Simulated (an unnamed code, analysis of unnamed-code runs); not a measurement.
# V_P in BP (F-43m), charge 0, part 2 of 2

One charge state (0) of a vacancy in BP (F-43m), run in a cell of 64 host atoms with 1 P taken out.

unnamed code; plane-wave PAW DFT, r2SCAN; relaxation and single points of a defect supercell.

So far: The structure; Relaxation, r2SCAN.

## (3) Single point

Level of this step: plane-wave PAW DFT, r2SCAN; single point of a neutral defect supercell on the structure relaxed with r2SCAN (unnamed code).

The relaxed structure is kept and the sampling changed to a 2×2×2 shifted mesh. This run also reports how far each state near the gap is spread, and the spin density at the nuclei.

The sampling is now a 2×2×2 shifted mesh.

The input, q0_M1.point/input.yaml:

```yaml
crystal:
  checkpoint: "../q0_M1.relax_smeared.run"
  host: checkpoint
basis:
  ecutwfc: 500
  xc_grid: 2
hamiltonian:
  xc: r2scan
kpoints:
  mp_grid: { grid: [2, 2, 2], shift: [0.5, 0.5, 0.5] }
magnetization:
  spin_polarized: true
  initial_magnetization: 1
  spin_locking: { lock_magnetization: hard }
scf:
  occupations: { method: fermi_dirac, width: 0.01 }
  max_iter: 60
output:
  forces: true
  eigenvalues: true
  charged_corrections:
    epsilon: 9.3
    static_epsilon: 9.45
    defect_position: [0.375, 0.375, 0.375]
  eigenstates: { localisation: true }
  populations: true
  efg: {}
  band_densities: [{ bands: [v1, v1] }, { bands: [c1, c1] }]
  write_density: true
  write_potential: true
  volumetric_format: npy
checkpoint:
  read: "../q0_M1.relax_smeared.run"
  write: "../q0_M1.point.run"
  compress: false
  write_wavefunctions: false
  write_every: 100000
```

Launch:

```bash
dft run input.yaml --threads 4 --pin off --max-ram 7536MiB --backend cpu --events-out ev --progress --plain --runs-dir out
```

Numbers of over 12 decimals in the logs are rounded to 6 here.

Output:

```text
[...]
Warning: the atoms were moved onto the symmetric positions of the space group found under crystal.symmetry.tolerance 1.0e-5 (fractional; [...]
[...]
Warning: checkpoint.read: the run can stay near the saved state's solution: 50 site(s) moved relative to the saved geometry (max |Δs| = 5.884e-6 fractional); [...]
crystal.checkpoint: the structure is that of <dir>, a `relax` run, at its step 7: its result, under r2scan at a charge of 0 e; 63 atoms read, 0 with a starting moment; crystal.structure_sha256 for this input is
[...]
Crystal: 63 atoms, lattice volume = 746.836 Å³
Basis set: ecut = 500 eV, 18949 PW (Γ), exchange–correlation on 144×144×144 points (8 copies of the dense FFT grid, shifted against one another)
Bands: 189, of which v1, the nominal top of the filled ones, is band 126 counted from 1 (125 counted from 0)
Symmetry: 2 space group operations
[...]
k-points: 3 of 8 (time reversal used)
[...]
Starting moments: Σ|m| = 1 μB on 63 of 63 sites; this step starts from the density that it was given
[...]
SCF iter  14: F=-28568.840367 eV  HF=-28568.840367 eV  |F-HF|=1.46e-8  |Δ(HF+E_count)|=   5.60e-8  Δρ=5.33e-7 (↑4.98e-7 ↓5.33e-7)  dr2=4.85e-9  dr2_τ=4.82e-11  dr2_m=1.56e-10  M=1.000 μB ∫|m|=1.240 μB  ethr=6.49e-12  ⟨swp⟩=9.8  Hψ=6004  notcnv=0
SCF 1 converged in 14 iterations: F = -28568.840367 eV  dr2 = 4.85e-9
[...]
this state was not tested for a lower state beside it, because the mixer in use, unlike msr1, does not test its closes by its own steps (another_mixer; see scf.mixing.algorithm and scf.lower_state_search)
SCF converged after 14 iterations
Magnetization: 1.0000 μB (126.0000 up, 125.0000 down)
Absolute magnetization: 1.2446 μB (∫|ρ↑−ρ↓|, with the PAW one-centre terms)
[...]
Per-site moments (μB) at R_I (Å): [(-0.00090498, 0.810326), (0.00351121, 0.807538), (0.00351121, 0.807538), [... 60 left out ...]
Free energy (F): -28568.840367 eV
[...]
Internal energy: -28568.840367 eV  (E = F + TS)
E sigma→0 (E₀):  -28568.840367 eV
Fermi energy:    9.969034 (↑ 9.969038, ↓ 9.544838) eV
[...]
--- Forces (eV/Å), atoms counted from 1 ---
  atom   1  B     -0.00387087     0.02935471     0.00387087
  atom   2  B     -0.03637454     0.02098899    -0.00506645
  [... 3 atoms left out ...]
  atom   6  P     -0.02857881    -0.09524728    -0.18075734
  atom   7  P      0.18075734    -0.09524728     0.02857881
  [... 3 atoms left out ...]
  atom  11  B      0.26428400    -0.03616003    -0.26428400
  [... 6 atoms left out ...]
  atom  18  B      0.15966034     0.24788277     0.16112692
  [... 1 atom left out ...]
  atom  20  P     -0.04046329    -0.27473381    -0.04123591
  [... 1 atom left out ...]
  atom  22  P     -0.17916690    -0.09504235    -0.02937099
  [... 10 atoms left out ...]
  atom  33  B     -0.16112692     0.24788277    -0.15966034
  [... 2 atoms left out ...]
  atom  36  P      0.04123591    -0.27473381     0.04046329
  atom  37  P      0.02937099    -0.09504235     0.17916690
  [... 18 atoms left out ...]
  atom  56  B     -0.25962008    -0.03252089     0.25962008
  [... 7 atoms left out ...]
  max |Σ_I F_I| component: 1.47e-3 eV/Å
--- PAW observables at the nuclei: V_zz in 10²¹ V/m², potentials from the cell's mean, atoms counted from 1 ---
  [... 10 lines on atoms farther from the defect left out ...]
  atom   6  P  V_zz =    +1.177785   η = 0.5304   by run symmetry: allowed
            electrostatic potential = -1494.813971 V   contact ρ = 15990.414924 e/Å³   contact ρ_s (e/Å³): all electrons -0.043069, valence -0.033611
  atom   7  P  V_zz =    +1.177785   η = 0.5304   by run symmetry: allowed
[...]
atom  11  B  V_zz =    +1.678007   η = 0.0345   by run symmetry: allowed
[...]
atom  18  B  V_zz =    +1.721661   η = 0.0045   by run symmetry: allowed
[...]
atom  20  P  V_zz =    +1.214663   η = 0.4465   by run symmetry: allowed
[...]
atom  22  P  V_zz =    +1.177477   η = 0.5335   by run symmetry: allowed
[...]
atom  33  B  V_zz =    +1.721661   η = 0.0045   by run symmetry: allowed
[...]
atom  36  P  V_zz =    +1.214663   η = 0.4465   by run symmetry: allowed
[...]
atom  37  P  V_zz =    +1.177477   η = 0.5335   by run symmetry: allowed
[...]
atom  56  B  V_zz =    +1.675495   η = 0.0347   by run symmetry: allowed
[...]
--- Band table (eV; the first three rows and the last of 6) ---
[...]
[... further k-points left out ...]
--- Löwdin populations: 63 sites ---
  site symbol       q [e]    m [muB]
     0      B      3.6786    -0.0014
     1      B      3.6877     0.0069
  [... 3 atoms left out ...]
     5      P      4.2206    -0.0107
     6      P      4.2206    -0.0107
  [... 3 atoms left out ...]
    10      B      3.6001     0.2254
  [... 6 atoms left out ...]
    17      B      3.5889     0.2034
  [... 1 atom left out ...]
    19      P      4.2236    -0.0108
  [... 1 atom left out ...]
    21      P      4.2206    -0.0107
  [... 10 atoms left out ...]
    32      B      3.5889     0.2034
  [... 2 atoms left out ...]
    35      P      4.2236    -0.0108
    36      P      4.2206    -0.0107
  [... 18 atoms left out ...]
    55      B      3.6003     0.2239
  [... 7 atoms left out ...]
  spilling = 0.008865 (of n_electrons = 251.000000)
--- Band densities, each state counted as filled ---
  window                                       electrons  max residual (eV)  cut levels
  bands: [v1, v1]                    1.000000 + 1.000000             3.2e-4           0
  bands: [c1, c1]                    1.000000 + 1.000000             4.7e-4           0
```

Elapsed: 2.4 min, on 4 threads of Arm Neoverse V2, shared host; peak memory 3.9 GiB.

Under r2SCAN at a 2×2×2 shifted mesh the largest force component on this structure is 0.32 eV/Å, so it isn't at rest in these settings.

From eigenstates.tsv, first k-point; energies on the run's zero. The participation number counts the atoms that a state is spread over, of 63; bands count from 0.

```tsv
spin	band	energy (eV)	occupation	participation	largest share on	share
down	119	7.523	1.00	45.6	P63	0.05
down	120	7.534	1.00	45.7	P63	0.05
down	121	7.700	1.00	54.3	B17	0.03
down	122	8.273	1.00	58.0	B4	0.03
down	123	8.303	1.00	57.7	B2	0.03
down	124	8.826	1.00	12.9	B11	0.15
down	125	10.253	0.00	6.7	B56	0.37
down	126	10.771	0.00	10.9	B11	0.27
down	127	10.785	0.00	11.5	B18	0.20
down	128	10.935	0.00	56.0	B18	0.04
down	129	10.946	0.00	58.3	B11	0.04
up	120	7.511	1.00	44.9	P63	0.05
up	121	7.695	1.00	54.2	B17	0.03
up	122	8.239	1.00	57.0	B4	0.03
up	123	8.270	1.00	56.9	B2	0.03
up	124	8.431	1.00	13.7	B11	0.15
up	125	9.689	1.00	5.4	B56	0.41
up	126	10.228	0.00	7.9	B11	0.32
up	127	10.278	0.00	7.6	B18	0.25
up	128	10.907	0.00	59.5	P61	0.02
up	129	10.921	0.00	59.5	P60	0.02
up	130	11.000	0.00	58.4	B1	0.03
```

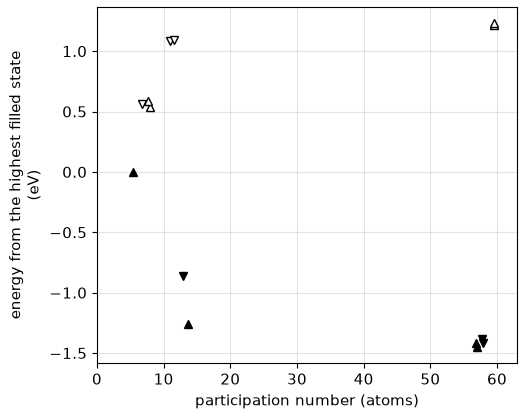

States next to the filling edge at the first k-point: energy against spread. Filled marks are occupied, open marks empty; triangles up and down are the spins.

Under r2SCAN at the first k-point of a 2×2×2 shifted mesh, the highest filled state is spin up, spread over 5 of 63 atoms, and the lowest empty one, 0.54 eV above it, is spin up, spread over 8 of 63 atoms.

Valence electrons by atom (Löwdin), nearest atoms first, with the excess over far atoms of the same element, which can also hold differences between inequivalent host sites (the log counts sites from 0):

```tsv
atom	distance from the centre (Å)	electrons	excess
B33	2.16	3.589	-0.088
B18	2.16	3.589	-0.088
B11	2.18	3.600	-0.076
B56	2.18	3.600	-0.076
P7	3.18	4.221	-0.029
P6	3.18	4.221	-0.029
P37	3.18	4.221	-0.029
P22	3.19	4.221	-0.029
```

The largest moments in the atoms' spheres: B11 0.09, B56 0.09, B33 0.08, B18 0.08, B8 0.01, B10 0.01 μB.

Isotropic hyperfine couplings from the contact spin densities (Fermi contact term with core polarisation, no dipolar part), the largest:

```tsv
atom	isotope	distance from the centre (Å)	contact spin density (e/Å³)	A (MHz)
P55	31P	6.41	0.280	75.0
B56	11B	2.18	0.351	74.5
B11	11B	2.18	0.351	74.5
P31	31P	6.40	0.274	73.4
P47	31P	6.41	0.274	73.4
B18	11B	2.16	0.318	67.6
B33	11B	2.16	0.318	67.6
B8	11B	4.95	0.0728	15.5
B59	11B	4.96	0.0725	15.4
B9	11B	4.95	0.0708	15.1
```

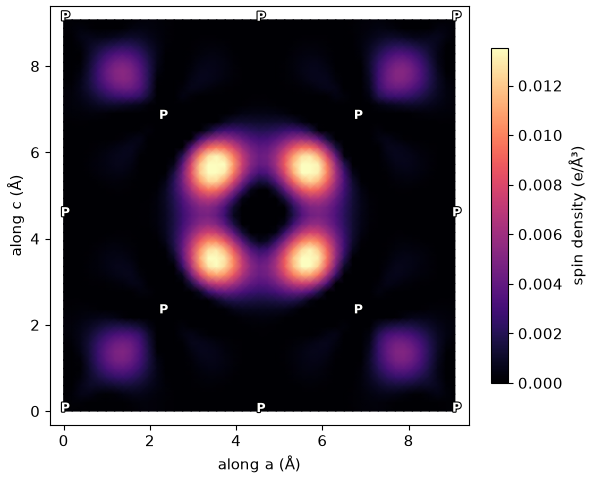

Spin density in the ac plane at fractional y = 0.375, through the centre, with atoms of P within 0.45 Å of it.

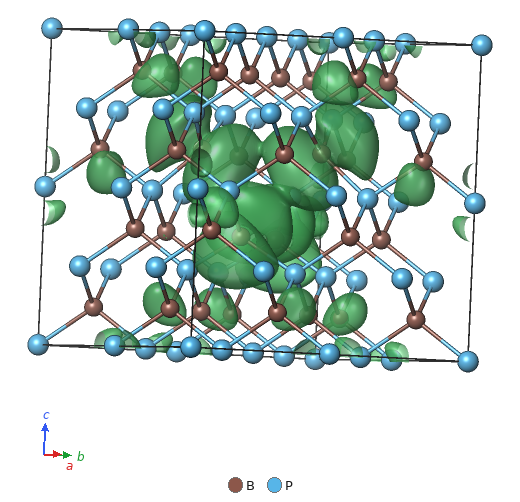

Surface of spin density = 0.0038 e/Å³, which holds about 70 % of the integral of its size. Bonds to atoms that aren't drawn are left out.

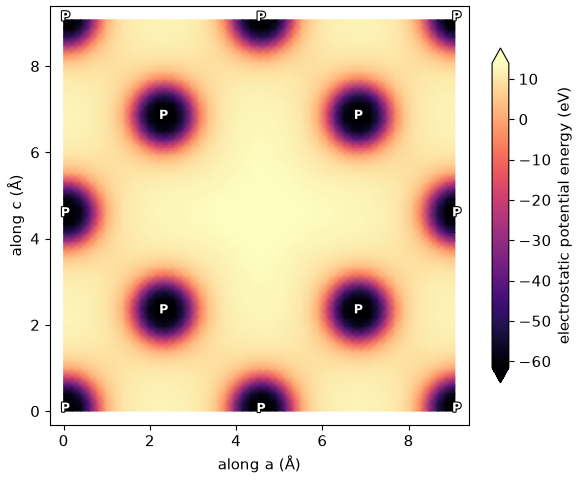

Electrostatic potential energy in the ac plane at fractional y = 0.375, through the centre, with atoms of P within 0.45 Å of it. With pseudopotentials it is smooth inside the atoms' cores, unlike the true potential.

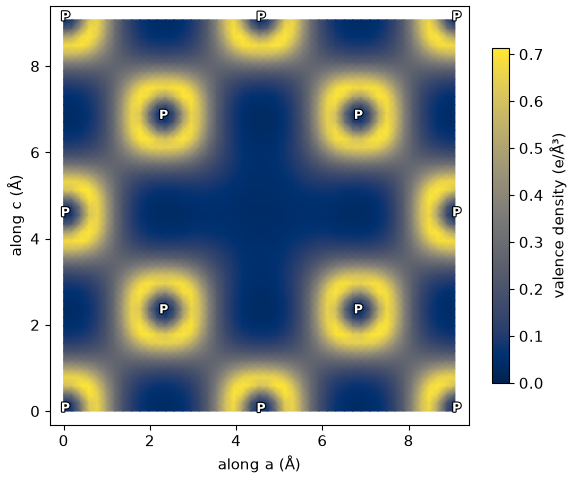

Valence density in the ac plane at fractional y = 0.375, through the centre, with atoms of P within 0.45 Å of it. It is the smooth field of the valence electrons, not physical close to the nuclei.

From the caveats of place-levels on the r2SCAN run of this state at a 2×2×2 shifted mesh, each cut to its opening words:

- charge 0 (1 μB): flagged: stability check not made

## (4) Summary of results

```json
{
 "charge": "0",
 "total moment": "1.00 μB, locked in the input",
 "energy gained in the first finished relaxation of this state as set up": "2.22 eV, from the randomly displaced start",
 "largest displacement from the ideal sites": "0.21 Å",
 "atoms nearest to the centre": "B 2.16, B 2.16, B 2.18, B 2.18, P 3.18, P 3.18, P 3.18, P 3.19, P 3.19, P 3.19, P 3.20, P 3.20, P 3.20, P 3.20 Å",
 "highest filled state at the first k-point": "spin up, spread over 5 of 63 atoms",
 "lowest empty state at the first k-point": "0.54 eV above it, spin up, spread over 8 of 63 atoms"
}
```

**Reading.** At charge 0 the cell relaxes by 2.22 eV from its start (a figure that depends in part on that start) in its first finished relaxation; after the last one (r2SCAN) atoms stand up to 0.21 Å from the ideal sites; at the first k-point the highest filled state is spread over 5 of 63 atoms and the lowest empty one lies 0.54 eV above it. place-levels (r2SCAN) holds charge 0 at 1 μB, and puts (+1/0) at 0.71 eV above the valence top, with a gap of 1.41 eV. The energy fell by 2.216 eV from the randomly displaced start; against the sites as typed, B11 ends farthest off, by 0.21 Å, once the mean shift is taken out. Limits: r2SCAN makes the gap too small and tends to spread out bound carriers; force components of up to 0.32 eV/Å remain in a run at the final settings.

[Logs are printed without paths, hosts, clocks, repeated set-up lines and the standing remarks that a program may print on its own settings, such as how far it seeks lower states.]

[Hosts, paths, dates, database ids (printed as entryN), source tags and the programs' standing remarks are cut or masked in the printed files.]

[A defect's name tells the site on which it was built; relaxed atoms can leave that site.]

[For some hosts the program warned that the k-mesh of the response run may be too coarse for force constants and the static dielectric constant; such warnings are not shown here.]
